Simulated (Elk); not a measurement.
# AgCl (Chlorargyrite): what the settings do to the optical spectrum

Settings are changed, step by step, from a base run on AgCl (Chlorargyrite). The cell comes from an older database entry, whose edges can differ from later determinations, mostly by under a per cent.

Method: DFT, PBE, all-electron APW+lo, Dirac cores, scalar-relativistic bands, independent-particle optical response without local fields, in Elk 11.2.3 (patched build).

The database entry behind the starting cell differs from later determinations by our own check (an axis about 1.4 % short against later determinations), so it need not match the best structure at ambient conditions.

## Step 1: The structure

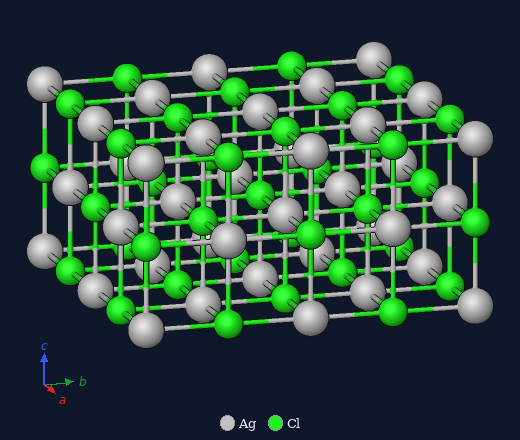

Start, viewed slightly off an axis; silver light grey, chlorine green. 2×2×1 cells are drawn. This picture shows the conventional cell, with its axes. Some periodic images of atoms are drawn too.

## Step 2: Ground state

First the ground state: is it a metal or has it a gap?

This step: DFT, PBE, all-electron APW+lo, Dirac cores, scalar-relativistic bands, ground state (Elk 11.2.3 (patched build)).

elk.in

```
tasks
  0
  120

xctype
  20

nempty
  8

lorbcnd
  .true.

rgkmax
  7.0

swidth
  0.0018375

maxscl
  100

epsengy
  1e-05

sppath
  './'

avec
  0.000000000000 5.168400950851 5.168400950851
  5.168400950851 0.000000000000 5.168400950851
  5.168400950851 5.168400950851 0.000000000000

atoms
  2
  'Ag.in'
  1
  0.000000000000 0.000000000000 0.000000000000   0.000 0.000 0.000
  'Cl.in'
  1
  0.500000000000 0.500000000000 0.500000000000   0.000 0.000 0.000

ngridk
  8 8 8

vkloff
  0.2500 0.5000 0.6250
```

On the command line:

```
OMP_NUM_THREADS=2 elk
```

Numbers of over 12 decimals in the logs are rounded to 6 here.

Log:

```text
┌─────────────────────────┐
│ Elk code version 11.2.3 │
└─────────────────────────┘

All units are atomic (Hartree, Bohr, etc.)

┌─────────────────────────────────────────────────┐
│ Ground-state run starting from atomic densities │
└─────────────────────────────────────────────────┘

Lattice vectors :
   0.000000000       5.168400951       5.168400951
   5.168400951       0.000000000       5.168400951
   5.168400951       5.168400951       0.000000000

Reciprocal lattice vectors :
 -0.6078461566      0.6078461566      0.6078461566
[...]
Charges :
 core                        :    38.00000000
 valence                     :    26.00000000
 interstitial                :    2.546298932
 muffin-tins (core leakage)
  species : 1 (Ag)
   atom 1                    :    45.80652240     ( -0.3322548174E-06)
  species : 2 (Cl)
   atom 1                    :    15.64717867     (  0.1502861255E-04)
 total in muffin-tins        :    61.45370107
 total calculated charge     :    63.99983491
 total charge                :    64.00000000
 error                       :   0.1650852083E-03

┌──────────────────────────────┐
│ Self-consistent loop stopped │
└──────────────────────────────┘

Wrote STATE.OUT
[key lines of the parts left out:]
total energy                :     -5778.8299747664
```

It took 84 s on 2 threads of Intel Xeon Platinum 8375C at 2.90GHz (Ice Lake), shared host; peak memory 0.16 GiB.

Numbers from this step:

| Quantity | Value |
| --- | --- |
| total energy | -5779 Ha |
| Fermi energy | 3.866 eV |
| DOS at the Fermi level | 6.31e-6 states/eV/cell |
| gap on the k-mesh | 1.168 eV |
| direct gap on the mesh | 3.124 eV |

There is a gap, 1.17 eV on this mesh (points off the mesh can give less), so no carriers' term is needed.

## Step 3: Independent particles

With the density converged, the vertical transitions are summed over the zone.

This step: DFT, PBE, all-electron APW+lo, Dirac cores, scalar-relativistic bands, independent-particle optical response without local fields (Elk 11.2.3 (patched build)).

elk.in, as its differences from that of step 2:

```diff
@@ -1,4 +1,6 @@
 tasks
-  0
-  120
+  121
+
+optcomp
+  1 1
 
@@ -17,9 +19,7 @@
 swidth
-  0.0018375
+  0.0055124
 
-maxscl
-  100
-
-epsengy
-  1e-05
+wplot
+  400 100 0
+  0.0 0.91873
```

On the command line:

```
OMP_NUM_THREADS=2 elk
```

Log:

```text
┌─────────────────────────────────┐
│ Elk code version 11.2.3 started │
└─────────────────────────────────┘

Info(readinput): the functional depends on the density's gradient
 muffin-tin radial points multiplied by    2.00000
 (not where nrmtscf is given)

┌────────────────────┐
│ Current task : 121 │
└────────────────────┘

Info(dielectric):
 dielectric tensor written to EPSILON_ij.OUT
 optical conductivity written to SIGMA_ij.OUT
 for components
  i = 1, j = 1

┌──────────────────┐
│ Elk code stopped │
└──────────────────┘
```

Wall time 1.2 s (2 threads); peak memory 0.04 GiB.

Numbers from this step:

```
electronic dielectric constant ε∞, mean over x, y and z (by symmetry where fewer were run) : 5.180
```

The Im ε, E ∥ x has structure finer than the step of the table below, so its rows give means over 2 eV, whole bins alone (the curve runs from 0 to 24.9 eV). Peaks (eV: height): 4.7: 7.34, 8.7: 5.23, 10.2: 4.59.

Sum at mesh points, not converged in k; values under the direct gap are tails of Lorentzian lines. The Im ε, E ∥ x by photon energy; means over each step:

| photon energy (eV) | Im ε, E ∥ x |
| --- | --- |
| 2 | 0.178 |
| 4 | 4.10 |
| 6 | 4.42 |
| 8 | 4.23 |
| 10 | 3.74 |
| 12 | 2.50 |
| 14 | 1.30 |
| 16 | 1.08 |
| 18 | 0.865 |
| 20 | 0.826 |
| 22 | 0.533 |

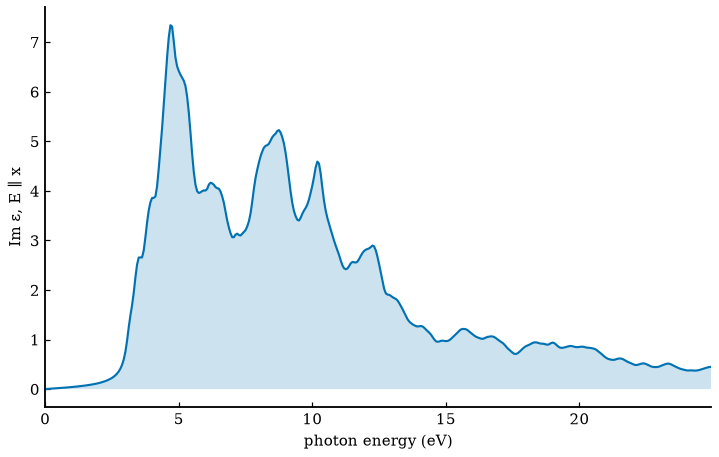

Im ε, E ∥ x, plotted against photon energy.

## Step 4: RPA with local fields

Local fields let the induced charge screen the field inside the cell, which as a rule lowers ε, most along directions where the density is uneven.

This step: DFT, PBE, all-electron APW+lo, Dirac cores, scalar-relativistic bands, RPA, optical limit (Elk 11.2.3 (patched build)).

elk.in, as its differences from that of step 3:

```diff
@@ -1,3 +1,9 @@
 tasks
-  121
+  320
+
+fxctype
+  1
+
+gmaxrf
+  2
```

On the command line:

```
OMP_NUM_THREADS=2 elk
```

Log:

```text
┌─────────────────────────────────┐
│ Elk code version 11.2.3 started │
└─────────────────────────────────┘

Info(readinput): the functional depends on the density's gradient
 muffin-tin radial points multiplied by    2.00000
 (not where nrmtscf is given)

┌────────────────────┐
│ Current task : 320 │
└────────────────────┘

Info(tddftlr):
 Dielectric tensor written to EPSILON_TDDFT_ij.OUT
 Inverse written to EPSINV_TDDFT_ij.OUT
 Macroscopic part written to EPSM_TDDFT_ij.OUT
 for components
  i = 1, j = 1

 Faraday angle parameters Δδ and Δβ written to FARADAY.OUT
 MOKE Kerr angle written to KERR_TDDFT.OUT
 Magnetic linear dichroism (MLD) spectrum written to MLD.OUT

 Note that the q-vector is zero and therefore the head of the
 tensor is a 3 × 3 matrix and the wings are 3 × ngrf matrices

┌──────────────────┐
│ Elk code stopped │
└──────────────────┘
```

Elapsed: 65 s, on 2 threads; peak memory 0.07 GiB; 2.1 min of CPU time.

Numbers from this step:

```
electronic dielectric constant ε∞, mean over x, y and z (by symmetry where fewer were run) : 4.887
```

The runs together. Table of Im ε by photon energy; read off at these points:

| photon energy (eV) | base run | RPA with local fields |
| --- | --- | --- |
| 0.0 | 0 | - |
| 2.0 | 0.121 | 0.119 |
| 4.0 | 3.86 | 3.99 |
| 4.7 | 7.34 | 7.14 |
| 6.0 | 4.01 | 3.74 |
| 8.0 | 4.57 | 3.72 |
| 8.7 | 5.21 | 4.26 |
| 10.0 | 4.11 | 3.12 |
| 12.0 | 2.81 | 1.96 |
| 14.0 | 1.27 | 1.43 |
| 16.0 | 1.11 | 1.03 |
| 18.0 | 0.867 | 0.618 |
| 20.0 | 0.851 | 0.658 |
| 22.0 | 0.504 | 0.838 |
| 24.0 | 0.379 | 0.523 |

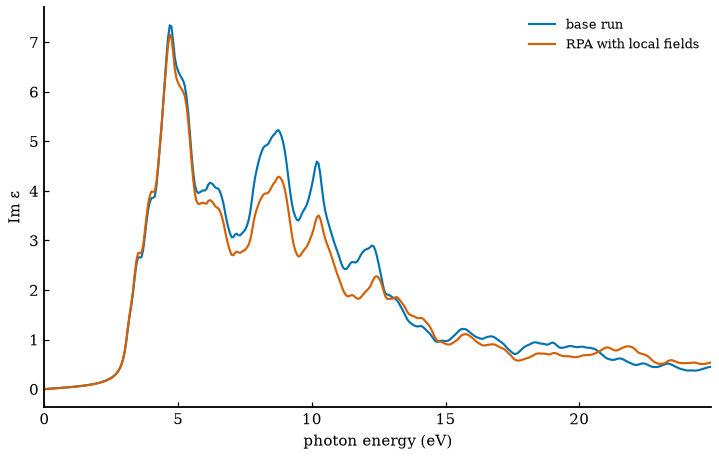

Im ε against photon energy.

ε∞ goes from 5.18 to 4.89, at 1.8 times the base run's time with the bands' step included (this step alone took 65 s, against 1.2 s).

## Step 5: ALDA kernel

ALDA on top of RPA lets exchange and correlation respond too.

This step: DFT, PBE, all-electron APW+lo, Dirac cores, scalar-relativistic bands, linear-response TDDFT with the ALDA kernel, optical limit (Elk 11.2.3 (patched build)).

elk.in, as its differences from that of step 4:

```diff
@@ -4,3 +4,3 @@
 fxctype
-  1
+  3
```

On the command line:

```
OMP_NUM_THREADS=2 elk
```

Log:

```text
┌─────────────────────────────────┐
│ Elk code version 11.2.3 started │
└─────────────────────────────────┘

Info(readinput): the functional depends on the density's gradient
 muffin-tin radial points multiplied by    2.00000
 (not where nrmtscf is given)

┌────────────────────┐
│ Current task : 320 │
└────────────────────┘

Info(tddftlr):
 Dielectric tensor written to EPSILON_TDDFT_ij.OUT
 Inverse written to EPSINV_TDDFT_ij.OUT
 Macroscopic part written to EPSM_TDDFT_ij.OUT
 for components
  i = 1, j = 1

 Faraday angle parameters Δδ and Δβ written to FARADAY.OUT
 MOKE Kerr angle written to KERR_TDDFT.OUT
 Magnetic linear dichroism (MLD) spectrum written to MLD.OUT

 Note that the q-vector is zero and therefore the head of the
 tensor is a 3 × 3 matrix and the wings are 3 × ngrf matrices

┌──────────────────┐
│ Elk code stopped │
└──────────────────┘
```

Run time: 66 s. Hardware: 2 threads; peak memory 0.07 GiB.

Numbers from this step:

| Quantity | Value |
| --- | --- |
| electronic dielectric constant ε∞, mean over x, y and z (by symmetry where fewer were run) | 4.966 |

The Im ε has structure finer than the step of the table below, so its rows give means over 2 eV, whole bins alone (the curve runs from 0.0625 to 24.9 eV). Peaks (eV: height): RPA with local fields 4.7: 7.15, 8.7: 4.29; ALDA kernel 4.7: 7.17, 8.7: 4.48, 10.2: 3.90.

The runs together. The Im ε by photon energy; means over each step:

| photon energy (eV) | RPA with local fields | ALDA kernel |
| --- | --- | --- |
| 2 | 0.178 | 0.180 |
| 4 | 4.10 | 4.13 |
| 6 | 4.13 | 4.19 |
| 8 | 3.52 | 3.65 |
| 10 | 3.01 | 3.22 |
| 12 | 1.99 | 2.07 |
| 14 | 1.40 | 1.40 |
| 16 | 0.961 | 0.997 |
| 18 | 0.686 | 0.729 |
| 20 | 0.699 | 0.777 |
| 22 | 0.744 | 0.727 |

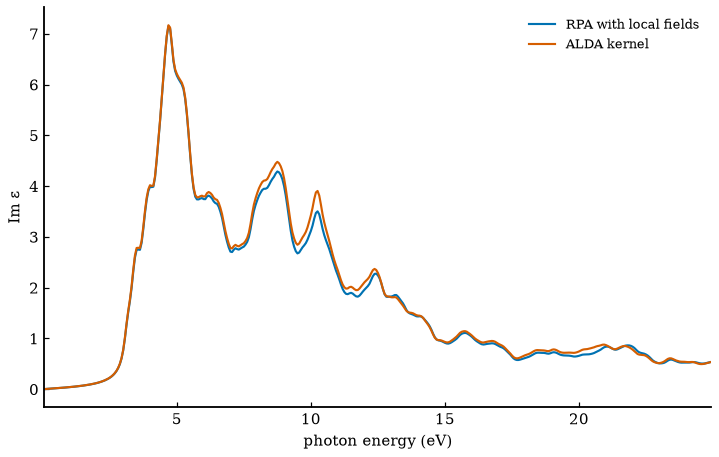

Im ε against photon energy.

Against “RPA with local fields”: ε∞ goes from 4.89 to 4.97, at about the same cost with the bands' step included (this step alone took 66 s, against 65 s).

## Step 6: Bootstrap kernel with scissors of 1.5 eV

The bootstrap kernel takes its long-range strength from the dielectric function itself, with no typed parameter.

This step: DFT, PBE, all-electron APW+lo, Dirac cores, scalar-relativistic bands, linear-response TDDFT with the bootstrap kernel, optical limit (Elk 11.2.3 (patched build)).

elk.in, as its differences from that of step 5:

```diff
@@ -4,3 +4,3 @@
 fxctype
-  3
+  210
 
@@ -31,2 +31,5 @@
 
+scissor
+  0.055124
+
 sppath
```

On the command line:

```
OMP_NUM_THREADS=2 elk
```

Log:

```text
┌─────────────────────────────────┐
│ Elk code version 11.2.3 started │
└─────────────────────────────────┘

Info(readinput): the functional depends on the density's gradient
 muffin-tin radial points multiplied by    2.00000
 (not where nrmtscf is given)

┌────────────────────┐
│ Current task : 320 │
└────────────────────┘
Info(tddftlr): done 10 bootstrap iterations
 head of matrix v⁻¹⸍² f_xc v⁻¹⸍² :   0.1889664493
  multiplied by -4π gives α :   -2.374622436

Info(tddftlr):
 Dielectric tensor written to EPSILON_TDDFT_ij.OUT
 Inverse written to EPSINV_TDDFT_ij.OUT
 Macroscopic part written to EPSM_TDDFT_ij.OUT
 for components
  i = 1, j = 1

 Faraday angle parameters Δδ and Δβ written to FARADAY.OUT
 MOKE Kerr angle written to KERR_TDDFT.OUT
 Magnetic linear dichroism (MLD) spectrum written to MLD.OUT

 Note that the q-vector is zero and therefore the head of the
 tensor is a 3 × 3 matrix and the wings are 3 × ngrf matrices

┌──────────────────┐
│ Elk code stopped │
└──────────────────┘
```

Elapsed: 65 s, on 2 threads; peak memory 0.07 GiB; 2.1 min of CPU time.

Numbers from this step:

| Property | Result |
| --- | --- |
| electronic dielectric constant ε∞, mean over x, y and z (by symmetry where fewer were run) | 4.843 |

The Im ε has structure finer than the step of the table below, so its rows give means over 2 eV, whole bins alone (the curve runs from 0.0625 to 24.9 eV). Peaks (eV: height): RPA with local fields 4.7: 7.15, 8.7: 4.29; bootstrap kernel with scissors of 1.5 eV 6.0: 9.93, 9.7: 4.14.

The runs together. Im ε against photon energy; means over each step:

| photon energy (eV) | RPA with local fields | bootstrap kernel with scissors of 1.5 eV |
| --- | --- | --- |
| 2 | 0.178 | 0.0688 |
| 4 | 4.10 | 1.40 |
| 6 | 4.13 | 7.34 |
| 8 | 3.52 | 3.44 |
| 10 | 3.01 | 3.63 |
| 12 | 1.99 | 2.46 |
| 14 | 1.40 | 1.78 |
| 16 | 0.961 | 1.07 |
| 18 | 0.686 | 0.861 |
| 20 | 0.699 | 0.656 |
| 22 | 0.744 | 0.738 |

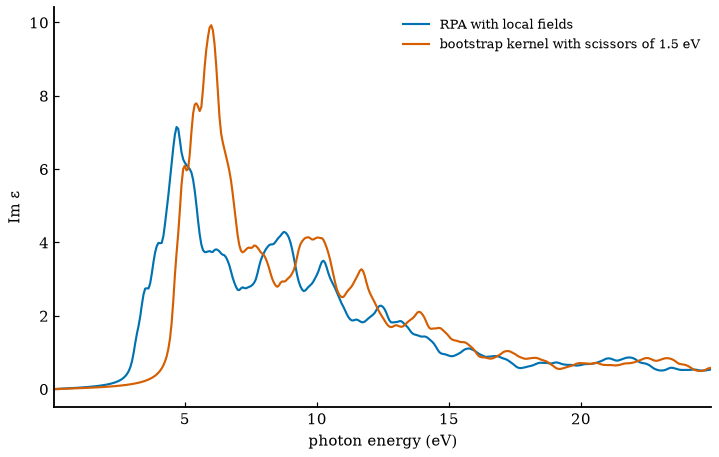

Im ε against photon energy.

Against “RPA with local fields”: ε∞ goes from 4.89 to 4.84, at about the same cost with the bands' step included (this step alone took 65 s, against 65 s). Kernel and scissors change together here, so their effects are mixed.

## Step 7: Broadening, 0.5 eV

The broadening is typed; it stands in for lifetimes and for the finite mesh, and it sets peak heights.

This step: DFT, PBE, all-electron APW+lo, Dirac cores, scalar-relativistic bands, independent-particle optical response without local fields (Elk 11.2.3 (patched build)).

elk.in, as its differences from that of step 6:

```diff
@@ -1,9 +1,3 @@
 tasks
-  320
-
-fxctype
-  210
-
-gmaxrf
-  2
+  121
 
@@ -25,3 +19,3 @@
 swidth
-  0.0055124
+  0.0183747
 
@@ -30,5 +24,2 @@
   0.0 0.91873
-
-scissor
-  0.055124
```

On the command line:

```
OMP_NUM_THREADS=2 elk
```

Log:

```text
┌─────────────────────────────────┐
│ Elk code version 11.2.3 started │
└─────────────────────────────────┘

Info(readinput): the functional depends on the density's gradient
 muffin-tin radial points multiplied by    2.00000
 (not where nrmtscf is given)

┌────────────────────┐
│ Current task : 121 │
└────────────────────┘

Info(dielectric):
 dielectric tensor written to EPSILON_ij.OUT
 optical conductivity written to SIGMA_ij.OUT
 for components
  i = 1, j = 1

┌──────────────────┐
│ Elk code stopped │
└──────────────────┘
```

Elapsed: 1.2 s, on 2 threads; peak memory 0.04 GiB.

Read-outs, printed or worked out from the files:

| Quantity | Value |
| --- | --- |
| electronic dielectric constant ε∞, mean over x, y and z (by symmetry where fewer were run) | 5.152 |

The Im ε has structure finer than the step of the table below, so its rows give means over 2 eV, whole bins alone (the curve runs from 0 to 24.9 eV). Peaks (eV: height): base run 4.7: 7.34, 8.7: 5.23, 10.2: 4.59; broadening, 0.5 eV 4.9: 5.26, 8.6: 4.39.

The runs together. Table of Im ε by photon energy; means over each step:

| photon energy (eV) | base run | broadening, 0.5 eV |
| --- | --- | --- |
| 2 | 0.178 | 0.481 |
| 4 | 4.10 | 3.54 |
| 6 | 4.42 | 4.16 |
| 8 | 4.23 | 3.95 |
| 10 | 3.74 | 3.56 |
| 12 | 2.50 | 2.46 |
| 14 | 1.30 | 1.41 |
| 16 | 1.08 | 1.09 |
| 18 | 0.865 | 0.894 |
| 20 | 0.826 | 0.808 |
| 22 | 0.533 | 0.565 |

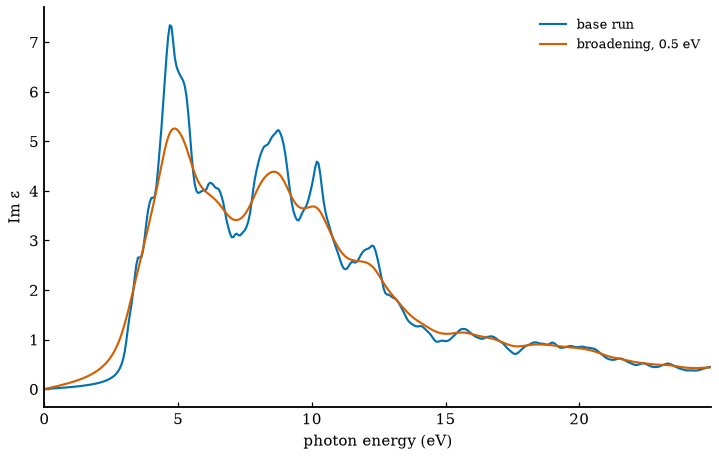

Im ε against photon energy.

ε∞ goes from 5.18 to 5.15, at about the same cost with the bands' step included (this step alone took 1.2 s, against 1.2 s).

(Continued in part 2 of 2.)

[Machine, clock and banner lines and Python warnings are left out of the logs.]

[Logs are printed without paths, hosts, clocks, repeated set-up lines and the standing remarks that a program may print on its own settings, such as how far it seeks lower states.]

[Hosts, paths, dates, database ids (printed as entryN), source tags and the programs' standing remarks are cut or masked in the printed files.]
